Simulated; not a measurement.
# Angle-resolved view of the (111) face of rock-salt LuP (6-atom slab), part 3 of 4

Aim: the bands that angle-resolved photoemission would see on the (111) face of rock-salt LuP (6-atom slab), and the vacuum level.

DFT, PBEsol, plane-wave PAW, default files, scalar-relativistic (the session's first sound run).

So far. Step 2 (The crystal that the slab is cut from): The run ends at a pressure of -3.63 GPa.

### 4. Layer-resolved bands, DOS and potential (continued)

Regions along c: top from 12.5 to 18.7 Å, middle from 9.4 to 12.5 Å, bottom from 3.0 to 9.4 Å.

States with weight above 0.08 nearest the zero at K of the zone, within the window kept, -5.8 to 2.7 eV (levels that the program groups as degenerate share a row):

| E (eV) | weight, total | weight, top | weight, middle | weight, bottom |
| --- | --- | --- | --- | --- |
| -2.78 | 1.00 | 0.65 | 0.31 | 0.04 |
| -2.28 | 1.00 | 0.05 | 0.47 | 0.48 |
| -1.55 | 1.00 | 0.02 | 0.17 | 0.81 |
| -1.15 | 1.00 | 0.01 | 0.12 | 0.87 |
| -0.38 | 1.00 | 0.01 | 0.06 | 0.94 |
| 0.24 | 1.00 | 0.98 | 0.02 | 0.00 |
| 0.88 | 1.00 | 0.86 | 0.12 | 0.01 |
| 1.98 | 1.00 | 0.68 | 0.25 | 0.07 |
| 2.49 | 1.00 | 0.94 | 0.05 | 0.00 |
| 2.49 | 1.00 | 0.30 | 0.57 | 0.13 |

States with weight above 0.08 nearest the zero at Γ of the zone, within the window kept, -5.8 to 2.7 eV (levels that the program groups as degenerate share a row):

| E (eV) | weight, total | weight, top | weight, middle | weight, bottom |
| --- | --- | --- | --- | --- |
| -2.89 | 1.00 | 0.32 | 0.29 | 0.40 |
| -2.54 | 2.00 | 1.21 | 0.71 | 0.08 |
| -1.38 | 2.00 | 0.58 | 0.91 | 0.52 |
| -0.76 | 1.00 | 0.47 | 0.15 | 0.38 |
| 0.04 | 1.00 | 0.58 | 0.15 | 0.27 |
| 0.45 | 2.00 | 0.17 | 0.42 | 1.41 |
| 1.33 | 2.00 | 1.15 | 0.68 | 0.17 |
| 1.67 | 1.00 | 0.47 | 0.36 | 0.17 |
| 2.45 | 1.00 | 0.24 | 0.56 | 0.20 |
| 2.57 | 2.00 | 0.74 | 0.71 | 0.55 |

States with weight above 0.08 nearest the zero at M of the zone, within the window kept, -5.8 to 2.7 eV (levels that the program groups as degenerate share a row):

| E (eV) | weight, total | weight, top | weight, middle | weight, bottom |
| --- | --- | --- | --- | --- |
| -2.62 | 1.00 | 0.07 | 0.52 | 0.41 |
| -2.61 | 1.00 | 0.74 | 0.24 | 0.02 |
| -1.76 | 1.00 | 0.16 | 0.28 | 0.56 |
| -1.74 | 1.00 | 0.15 | 0.69 | 0.15 |
| -0.92 | 1.00 | 0.12 | 0.21 | 0.67 |
| 0.04 | 1.00 | 0.00 | 0.06 | 0.94 |
| 0.11 | 1.00 | 0.36 | 0.20 | 0.45 |
| 0.39 | 1.00 | 0.92 | 0.04 | 0.04 |
| 1.58 | 1.00 | 0.36 | 0.29 | 0.35 |
| 1.80 | 1.00 | 0.90 | 0.09 | 0.01 |

The largest force component on a free atom is 0.021 eV/Å, so the atoms are at rest for these settings too. At the Fermi level the DOS is 6.48 states/eV a cell, and on the broadened curves Lu 5d holds 43 % of the total there.

### 5. With spin–orbit coupling

This step: DFT, PBEsol, plane-wave PAW, default files, with spin-orbit coupling.

Spin–orbit coupling splits and shifts levels of heavy atoms, so the bands are solved again with spinors.

input.yaml

```yaml
crystal:
  lattice:
    - [3.9058563104, 0.0, 0.0]
    - [1.9529281552, 3.3825707883, 0.0]
    - [0.0, 0.0, 21.9727958075]
  atoms:
    - { symbol: Lu, position: [0.0, 0.0, 0.6679761266] }
    - { symbol: P, position: [0.6666666667, 0.6666666667, 0.6049464356] }
    - { symbol: Lu, position: [0.3333333333, 0.3333333333, 0.5302325435] }
    - { symbol: P, position: [0.0, 0.0, 0.4636187829] }
    - { symbol: Lu, position: [0.6666666667, 0.6666666667, 0.391145453] }
    - { symbol: P, position: [0.3333333333, 0.3333333333, 0.318575754] }
kpoints:
  mp_grid: { grid: [12, 12, 1] }
  band_path:
    path:
      - [0.6666666666667, 0.3333333333333, 0.0]
      - [0.0, 0.0, 0.0]
      - [0.5, 0.0, 0.0]
      - [0.6666666666667, 0.3333333333333, 0.0]
    npoints: 20
scf:
  occupations: { method: fermi_dirac, width: 0.05 }
  n_extra_bands: 18
hamiltonian:
  xc: pbesol
  pseudopotentials: { kind: paw_fr }
output:
  forces: true
  write_potential: true
  volumetric_format: []
  fatbands: true
efield:
  axis: 3
  dipole_correction: true
magnetization:
  noncollinear: true
  spin_orbit: true
```

The run is started by

```console
dft run input.yaml --threads 4 --pin off --max-ram 12288MiB --backend cpu --events-out ev --progress --plain --runs-dir out
```

Numbers of over 12 decimals in the logs are rounded to 6 here.

The program printed:

```text
[...]
non-collinear run that drives no moment, with spin-orbit: no starting moment large enough to seed its density (crystal.atoms[].spin), no starting occupations that ask for one, no magnetisation constraint and no magnetic field, so the semilocal B_xc is pinned to zero
Crystal: 6 atoms, lattice volume = 290.301 Å³
Basis set: ecut = 420 eV, 5761 PW (Γ), exchange–correlation on 54×54×300 points (8 copies of the dense FFT grid, shifted against one another)
Bands: 108, of which v1, the nominal top of the filled ones, is band 90 counted from 1 (89 counted from 0)
Symmetry: 6 space group operations + 6 with time reversal
[...]
k-points: 19 of 144 (time reversal used)
Projection manifold: j_resolved (fully-relativistic pseudo-atomic orbitals)
[...]
SCF iter   1: F=—  HF=-46113.212579 eV  |F-HF|=—  |Δ(HF+E_count)|=         —  Δρ=3.31e-2  dr2=4.50e1  dr2_m=0.00e0 (ungated)  ethr=3.10e-3  |M|=0.00e0 ∫|m|=0.00e0 μB  |m|>n=0.0e0 m-floor=0.0e0 τ_xc=0.0e0  β_m=1.00  p=0.000 e·Å  D=6.59e-8 V/Å  ΔV_dip=-0.00 eV  dr2_dipole=2.73e1  V_vac-E_F(+/−)=6.85/6.85 eV  ⟨swp⟩=8.1  Hψ=11359  notcnv=0  defer=34
[...]
spin=Noncollinear: LDOS preconditioning applied to the charge; magnetization (m_x, m_y, m_z) channels mix plain (no charge-response kernel on spin).
SCF iter   2: F=—  HF=-46313.130528 eV  |F-HF|=—  |Δ(HF+E_count)|=    2.00e2  Δρ=7.87e-1  dr2=1.54e4  dr2_m=0.00e0 (ungated)  ethr=3.10e-3  |M|=0.00e0 ∫|m|=0.00e0 μB  |m|>n=0.0e0 m-floor=0.0e0 τ_xc=0.0e0  β_m=0.09  p=1.859 e·Å  D=1.16e0 V/Å  ΔV_dip=-25.46 eV  dr2_dipole=1.33e4  V_vac-E_F(+/−)=-13.42/12.05 eV  ⟨swp⟩=35.4  Hψ=54012  notcnv=0  defer=225  recentre
[...]
SCF iter  21: F=-46109.650486 eV  HF=-46109.650487 eV  |F-HF|=1.08e-7  |Δ(HF+E_count)|=   4.50e-8  Δρ=3.86e-6  dr2=4.90e-8  dr2_m=0.00e0 (ungated)  ethr=1.11e-10  |M|=0.00e0 ∫|m|=0.00e0 μB  |m|>n=0.0e0 m-floor=0.0e0 τ_xc=0.0e0  p=0.161 e·Å  D=1.00e-1 V/Å  ΔV_dip=-2.21 eV  dr2_dipole=1.34e-8  V_vac-E_F(+/−)=3.99/6.20 eV  ⟨swp⟩=13.3  Hψ=22124  notcnv=0
[...]
SCF 1 converged in 21 iterations: F = -46109.650486 eV  dr2 = 4.90e-8
[...]
SCF converged after 21 iterations
Magnetization: |M| = 0.0000 μB,  M = (+0.0000, +0.0000, +0.0000) μB
Absolute magnetization: 0.0000 μB (∫|m|)
  site 0: m = (+0.0000, +0.0000, +0.0000) μB, |m| = 0.0000 μB  (R = 1.09 Å)
  site 1: m = (+0.0000, +0.0000, +0.0000) μB, |m| = 0.0000 μB  (R = 1.09 Å)
  site 2: m = (+0.0000, +0.0000, +0.0000) μB, |m| = 0.0000 μB  (R = 1.11 Å)
  site 3: m = (+0.0000, +0.0000, +0.0000) μB, |m| = 0.0000 μB  (R = 1.11 Å)
  site 4: m = (+0.0000, +0.0000, +0.0000) μB, |m| = 0.0000 μB  (R = 1.14 Å)
  site 5: m = (+0.0000, +0.0000, +0.0000) μB, |m| = 0.0000 μB  (R = 1.14 Å)
Free energy (F): -46109.650486 eV
[...]
Internal energy: -46109.598856 eV  (E = F + TS)
E sigma→0 (E₀):  -46109.624671 eV
Entropy (-TS):   -0.051631 eV (-8.605 meV/atom)
Fermi energy:    2.715567 eV
Dipole field:    D = 0.100615 V/Å  (p = 0.161417 e·Å, saw-weighted, corrected)
Work function:   Φ+ = 3.9924 eV   Φ− = 6.2039 eV
[...]
--- Forces (eV/Å), atoms counted from 1 ---
  atom   1  Lu     0.00000000     0.00000000    -0.01694282
  atom   2  P     -0.00000000     0.00000000     0.00946683
  atom   3  Lu    -0.00000000     0.00000000    -0.01235029
  atom   4  P      0.00000000     0.00000000     0.00209720
  atom   5  Lu    -0.00000000     0.00000000    -0.60807473
  atom   6  P      0.00000000     0.00000000     0.62584380
  max |Σ_I F_I| component: 4.00e-5 eV/Å
--- Band table (eV; the first three rows and the last of 19) ---
  k-point 0: bands = [... 86 lower, 2.7559, 2.7559, 3.1559, 3.1559, 3.1825, 3.1825, 4.0075, 4.0075, ... 14 higher]
  k-point 1: bands = [... 86 lower, 2.5185, 2.5189, 3.0584, 3.0925, 3.1349, 3.1499, 3.8482, 3.8603, ... 14 higher]
  k-point 2: bands = [... 86 lower, 2.3236, 2.3626, 2.8152, 2.8770, 2.9791, 3.0078, 3.4588, 3.5091, ... 14 higher]
  k-point 18: bands = [... 86 lower, 1.5481, 1.6027, 2.3290, 2.3650, 2.9251, 2.9761, 3.5447, 3.6629, ... 14 higher]
```

Elapsed: 3.1 min, on 4 threads of Intel Xeon 6975P-C (Granite Rapids), shared host; peak memory 3 GiB; 12 min of CPU time.

Numbers from this step:

```
free energy               : -46109.6505 eV
energy at zero smearing   : -46109.6247 eV
smearing term TS          : 0.05163 eV
Fermi energy              : 2.716 eV
work function, upper face : 3.994 eV
work function, lower face : 6.203 eV
```

Electronic bands along the path, in eV, zero at the Fermi level; # counts the bands kept:

| point | #28 | #29 | #30 | #31 | #32 | #33 | #34 | #35 |
| --- | --- | --- | --- | --- | --- | --- | --- | --- |
| K | -1.17 | -1.11 | -0.39 | -0.35 | 0.21 | 0.26 | 0.83 | 0.95 |
| Γ | 0.04 | 0.04 | 0.44 | 0.44 | 0.47 | 0.47 | 1.29 | 1.29 |
| M | -0.91 | -0.91 | 0.01 | 0.01 | 0.15 | 0.15 | 0.39 | 0.39 |
| K | -1.17 | -1.11 | -0.39 | -0.35 | 0.21 | 0.26 | 0.83 | 0.95 |

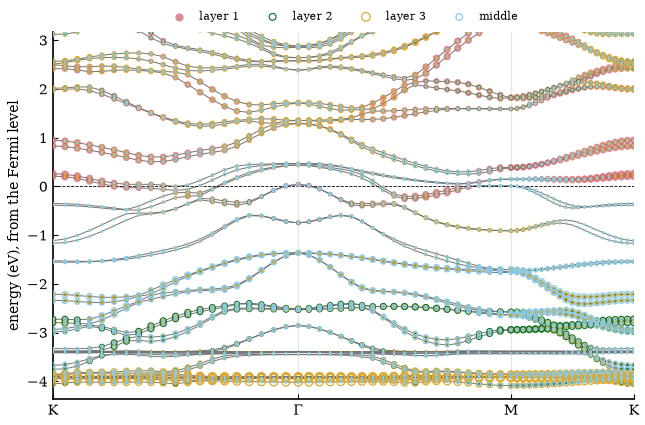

Electronic bands along the path; dots are coloured as in the legend, and their area grows with the weight.

Side by side:

| quantity | this run | base run | difference |
| --- | --- | --- | --- |
| work function, upper face (eV) | 3.9935 | 3.9914 | 0.00210 |
| work function, lower face (eV) | 6.2026 | 6.1989 | 0.00370 |

Of the bands kept, 6 cross the Fermi level on this path (spinor bands, one electron each).

### 6. A slab without images along the normal

This step: DFT, PBEsol, plane-wave PAW, default files, scalar-relativistic.

Cutting the Coulomb interaction along the normal removes the images by another route.

input.yaml

```yaml
crystal:
  lattice:
    - [3.9058563104, 0.0, 0.0]
    - [1.9529281552, 3.3825707883, 0.0]
    - [0.0, 0.0, 21.9727958075]
  atoms:
    - { symbol: Lu, position: [0.0, 0.0, 0.6679761266] }
    - { symbol: P, position: [0.6666666667, 0.6666666667, 0.6049464356] }
    - { symbol: Lu, position: [0.3333333333, 0.3333333333, 0.5302325435] }
    - { symbol: P, position: [0.0, 0.0, 0.4636187829] }
    - { symbol: Lu, position: [0.6666666667, 0.6666666667, 0.391145453] }
    - { symbol: P, position: [0.3333333333, 0.3333333333, 0.318575754] }
  periodic: [true, true, false]
kpoints:
  mp_grid: { grid: [12, 12, 1] }
scf:
  occupations: { method: fermi_dirac, width: 0.05 }
  n_extra_bands: 9
hamiltonian:
  xc: pbesol
  pseudopotentials: { kind: paw }
output:
  forces: true
  write_potential: true
  volumetric_format: []
  dos:
    projected: true
    de: 0.05
    e_range: [-30, 12]
    method: { smearing: { sigma: 0.15, scheme: gaussian } }
```

The program printed:

```text
Warning: crystal.periodic: the lattice vector that does not repeat stood 0.000° off the slab's normal, 21.973 Å along it as the deck builds it. The run solves the slab on a vector along the normal, 39.155 Å long, with every atom where it was (on the deck's vector they left 14.30 Å outside them, and the widest stretch free of ions among them is 1.64 Å). A fractional position that the run reports is one of the run's ce [...]
crystal.periodic: the lattice vector that does not repeat stood 0.000° off the slab's normal, 21.973 Å along it as the deck builds it. The run solves the slab on a vector along the normal, 39.155 Å long, with every atom where it was (on the deck's vector they left 14.30 Å outside them, and the widest stretch free of ions among them is 1.64 Å). A fractional position that the run reports is one of the run's cell, which [...]
[...]
Crystal: 6 atoms, lattice volume = 517.304 Å³
Basis set: ecut = 420 eV, 10259 PW (Γ), exchange–correlation on 54×54×540 points (8 copies of the dense FFT grid, shifted against one another)
Bands: 54, of which v1, the nominal top of the filled ones, is band 45 counted from 1 (44 counted from 0)
Symmetry: 6 space group operations
[...]
k-points: 19 of 144 (time reversal used)
[...]
SCF iter   1: F=—  HF=-46059.361327 eV  |F-HF|=—  |Δ(HF+E_count)|=         —  Δρ=2.75e-3  dr2=9.68e-2  ethr=1.77e-3  ⟨swp⟩=11.6  Hψ=6589  notcnv=0  defer=12
[...]
SCF iter  10: F=-46059.340970 eV  HF=-46059.340970 eV  |F-HF|=1.68e-7  |Δ(HF+E_count)|=   3.69e-7  Δρ=3.38e-6  dr2=6.97e-8  ethr=1.11e-10  ⟨swp⟩=27.6  Hψ=14719  notcnv=0
SCF 1 converged in 10 iterations: F = -46059.340970 eV  dr2 = 6.97e-8
[...]
SCF converged after 10 iterations
Free energy (F): -46059.340970 eV
[...]
Internal energy: -46059.288347 eV  (E = F + TS)
E sigma→0 (E₀):  -46059.314659 eV
Entropy (-TS):   -0.052623 eV (-8.770 meV/atom)
Fermi energy:    -5.096220 eV
[...]
--- Forces (eV/Å), atoms counted from 1 ---
  atom   1  Lu     0.00000000    -0.00000000     0.01541929
  atom   2  P      0.00000000    -0.00000000     0.00948657
  atom   3  Lu    -0.00000000    -0.00000000    -0.02100409
  atom   4  P      0.00000000    -0.00000000     0.00853515
  atom   5  Lu    -0.00000000    -0.00000000    -0.61366015
  atom   6  P     -0.00000000    -0.00000000     0.60119703
  max |Σ_I F_I| component: 2.62e-5 eV/Å
--- Band table (eV; the first three rows and the last of 19) ---
  k-point 0: bands = [... 41 lower, -6.4731, -5.8530, -5.0616, -4.6439, -4.6439, -3.7694, -3.7694, -3.4251, ... 5 higher]
  k-point 1: bands = [... 41 lower, -6.5052, -5.7126, -5.2993, -4.7149, -4.6950, -3.9471, -3.7401, -3.5161, ... 5 higher]
  k-point 2: bands = [... 41 lower, -6.5950, -5.9073, -5.4721, -4.9676, -4.8212, -4.3362, -3.6234, -3.5202, ... 5 higher]
  k-point 18: bands = [... 41 lower, -7.3734, -6.6429, -6.2417, -5.4708, -4.8605, -4.2179, -3.1123, -2.6092, ... 5 higher]
  the weakly bound empty levels are not read free of the cell's end (no_gap_told)
```

It took 12 s on 4 threads; peak memory 1.2 GiB; 46 s of CPU time.

Numbers from this step:

| Property | Result |
| --- | --- |
| free energy | -46059.3410 eV |
| energy at zero smearing | -46059.3147 eV |
| smearing term TS | 0.05262 eV |
| Fermi energy | -5.096 eV |
| work function, lower face | 6.199 eV |

The DOS has structure finer than the step of the table below, so its rows give means over 2.5 eV, whole bins alone (the curve runs from -29.7 to 2.42 eV). Peaks (eV: height): total -26.57: 20.4, -5.67: 47.2, -4.67: 48.6, -4.17: 48.8; Lu 4f -5.67: 46.8, -4.67: 46.5, -4.17: 46.7; P 3p -3.88: 3.06, -2.48: 4.40, -1.57: 3.41, 0.12: 2.77; Lu 5d -2.48: 2.20, -1.57: 1.64, 0.12: 3.26, 1.52: 2.73; P 3s -10.18: 2.67, -9.68: 2.22, -8.38: 2.77.

* holds the states left over by the projection beside any projected weight of its own. Table of DOS by E, zero at the Fermi level; means over each step; 7 of 8 lines; values in states/eV/cell:

| E (eV) | total | Lu 4f | P 3p | Lu 5d | P 3s | Lu 6s | Lu 6p* |
| --- | --- | --- | --- | --- | --- | --- | --- |
| -27.5 | 4.89 | 0 | 0.0462 | 0.0164 | 0.0106 | 0.00565 | 0 |
| -25.0 | 2.31 | 0 | 0.0233 | 0.00598 | 0.00481 | 0.00205 | 0 |
| -22.5 | 0 | 0 | 0 | 0 | 0 | 0 | 0 |
| -20.0 | 0 | 0 | 0 | 0 | 0 | 0 | 0 |
| -17.5 | 0 | 0 | 0 | 0 | 0 | 0 | 0 |
| -15.0 | 0 | 0 | 0 | 0 | 0 | 0 | 0 |
| -12.5 | 0.0388 | 8.7e-5 | 3.4e-4 | 9.7e-4 | 0.0202 | 0.0168 | 4.3e-4 |
| -10.0 | 1.68 | 0.00791 | 0.0201 | 0.335 | 1.09 | 0.203 | 0.0290 |
| -7.5 | 0.679 | 0.00259 | 0.0103 | 0.102 | 0.526 | 0.0316 | 0.00585 |
| -5.0 | 18.1 | 16.7 | 0.850 | 0.344 | 0.0339 | 0.176 | 0.0275 |
| -2.5 | 4.08 | 0.104 | 2.53 | 1.19 | 0.0521 | 0.119 | 0.0810 |
| 0.0 | 3.47 | 0.0124 | 1.50 | 1.56 | 0.0556 | 0.221 | 0.128 |

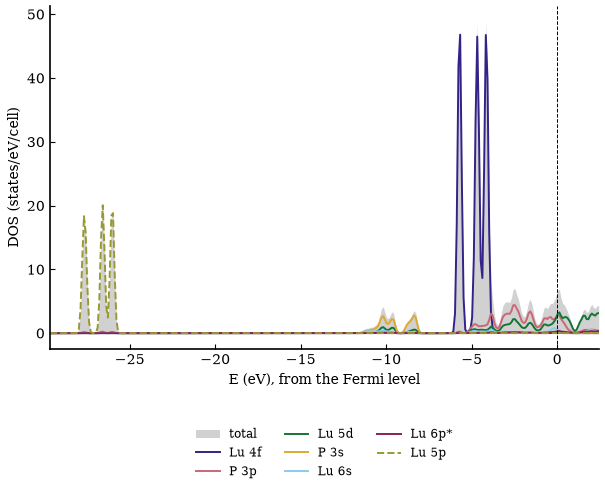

DOS against E.

Simulated valence spectra by photon energy, shown to 13 eV, since a deeper line would dwarf them at some energies; the 100 % can be that line's tail at the edge; this run's widths, added to any smearing of the DOS itself: Gaussian 0.1 eV, Lorentzian 0.1 eV plus 0.03 an eV of depth. The intensity by binding energy, zero at the Fermi level; values in % of the maximum within 13 eV:

| binding energy (eV) | 21.2 eV | 150 eV | 1486.7 eV | 2150 eV | 8047.8 eV |
| --- | --- | --- | --- | --- | --- |
| 0 | 66.3 | 0.201 | 0.754 | 1.15 | 6.27 |
| 2 | 37.0 | 0.474 | 1.07 | 1.40 | 4.98 |
| 4 | 44.6 | 4.42 | 29.1 | 34.7 | 55.6 |
| 6 | 24.1 | 36.3 | 36.6 | 36.6 | 37.0 |
| 8 | 2.35 | 0.560 | 0.804 | 0.945 | 3.41 |
| 10 | 23.7 | 0.437 | 1.01 | 1.55 | 10.5 |
| 12 | - | 0.0916 | 0.151 | 0.193 | 1.00 |

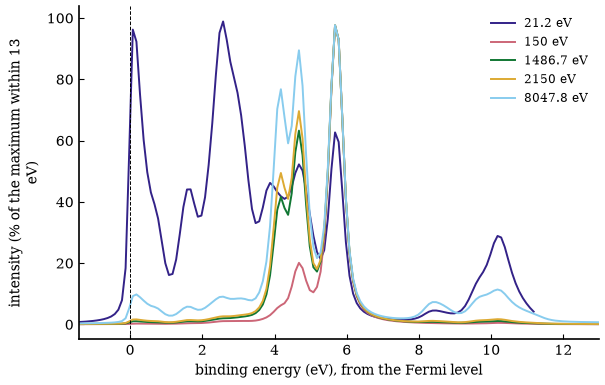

Intensity, plotted against binding energy.

Maxima picked by a test of local sharpness, so broad peaks and shoulders can be missing; peaks within 0.45 eV of a curve's cut are left out. Valence peaks, by row:

| photon energy (eV) | binding energy (eV) | height (% of the maximum within 13 eV) | main shell | its share (%) |
| --- | --- | --- | --- | --- |
| 21.2 | 10.2 | 29.14 | Lu 5d | 92.18 |
| 21.2 | 8.45 | 4.561 | Lu 5d | 84.74 |
| 21.2 | 5.7 | 64.09 | Lu 4f | 91.61 |
| 21.2 | 4.7 | 52.41 | Lu 5d | 46.97 |
| 21.2 | 3.9 | 46.25 | Lu 5d | 66.59 |
| 21.2 | 2.55 | 99.49 | Lu 5d | 81.54 |
| 21.2 | 1.6 | 44.82 | Lu 5d | 85.93 |
| 21.2 | 0.1 | 100 | Lu 5d | 96.42 |
| 150 | 5.7 | 100 | Lu 4f | 99.95 |
| 150 | 4.7 | 20.23 | Lu 4f | 98.89 |
| 1487 | 27.6 | 7.045 | Lu 5p | 99.67 |
| 1487 | 26.55 | 5.697 | Lu 5p | 99.53 |
| 1487 | 5.7 | 100 | Lu 4f | 99.93 |
| 1487 | 4.65 | 63.33 | Lu 4f | 99.5 |
| 1487 | 4.15 | 41.78 | Lu 4f | 99.16 |
| 2150 | 27.6 | 13.91 | Lu 5p | 99.77 |
| 2150 | 26.55 | 12.2 | Lu 5p | 99.69 |
| 2150 | 5.7 | 100 | Lu 4f | 99.89 |
| 2150 | 4.65 | 69.76 | Lu 4f | 99.27 |
| 2150 | 4.15 | 49.73 | Lu 4f | 98.88 |
| 8048 | 27.6 | 188.1 | Lu 5p | 99.92 |
| 8048 | 26.5 | 201.8 | Lu 5p | 99.9 |
| 8048 | 10.2 | 11.41 | P 3s | 68.66 |
| 8048 | 8.4 | 7.359 | P 3s | 72.18 |
| 8048 | 5.7 | 100 | Lu 4f | 99.2 |
| 8048 | 4.65 | 89.76 | Lu 4f | 96.21 |
| 8048 | 4.15 | 77.54 | Lu 4f | 95.23 |
| 8048 | 2.55 | 9.118 | Lu 5d | 68.28 |
| 8048 | 1.6 | 5.856 | Lu 5d | 71.43 |
| 8048 | 0.15 | 9.943 | Lu 5d | 59.8 |

The planar mean, electrostatic potential oscillates, so the rows of the table below give means over windows of 1.6 Å about each position, cut where the curve ends. Its maxima inside the range that stand out by 2 % of the span (Å: eV): 7.7: -3.21, 9.4: -3.94, 10.9: -5.63, 12.6: -3.94, 13.8: -7.29. Its minima: 7.1: -6.15, 8.6: -11.8, 10.2: -7.73, 11.6: -12.5, 13.3: -8.52, 14.6: -13.4.

From the Fermi level. Table of planar mean, electrostatic potential by z; means over each step:

| z (Å) | planar mean, electrostatic potential (eV) |
| --- | --- |
| 0.80 | 6.20 |
| 2.40 | 6.20 |
| 4.00 | 6.19 |
| 5.60 | 4.93 |
| 7.20 | -4.23 |
| 8.80 | -8.26 |
| 10.40 | -6.61 |
| 12.00 | -8.52 |
| 13.60 | -8.08 |
| 15.20 | -7.16 |
| 16.80 | 2.96 |
| 18.40 | 3.95 |
| 20.00 | 3.99 |
| 21.60 | 3.99 |
| 23.20 | 3.99 |
| 24.80 | 3.99 |
| 26.40 | 3.99 |
| 28.00 | 3.99 |
| 29.60 | 4.18 |
| 31.20 | 5.99 |
| 32.80 | 6.20 |
| 34.40 | 6.20 |
| 36.00 | 6.20 |
| 37.60 | 6.20 |

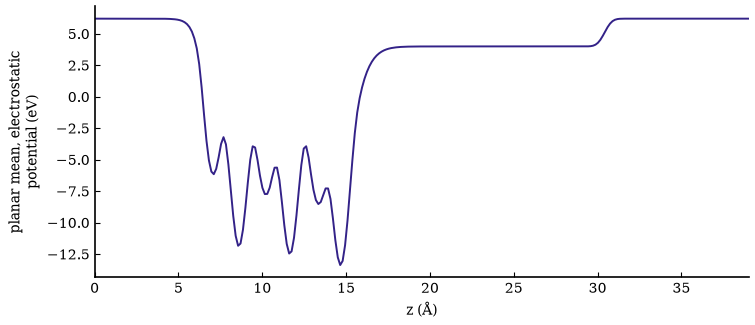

Planar mean, electrostatic potential, plotted against z.

Spectra as before, but with a recipe of its own (widths, and in some runs the light), which changes peak heights and what is resolved: Gaussian 0.1 eV, Lorentzian 0.1 eV plus 0.03 times the binding energy, unpolarised light, analyser at 90°, emission 75° from the normal, Fermi edge at 77 K; some photon energies differ too.

The two runs compared:

| quantity | this run | base run | difference |
| --- | --- | --- | --- |
| work function, upper face (eV) | 3.9936 | 3.9914 | 0.00220 |
| work function, lower face (eV) | 6.1988 | 6.1989 | -1.0e-4 |
| DOS at the Fermi level (states/eV/cell) | 6.4777 | 6.4776 | 1.0e-4 |

The work function move by 0.00 eV at most against the base run, and the converged energy is the same to the last digits.

(Part 3 of 4 ends here.)

[Logs are printed without paths, hosts, clocks, repeated set-up lines and the standing remarks that a program may print on its own settings, such as how far it seeks lower states.]

[Hosts, paths, dates, database ids (printed as entryN), source tags and the programs' standing remarks are cut or masked in the printed files.]

[Maps of the electrostatic potential energy from the program leave out the sawtooth potential of an applied field or a dipole correction, so their vacuum need not be flat; work functions include it.]
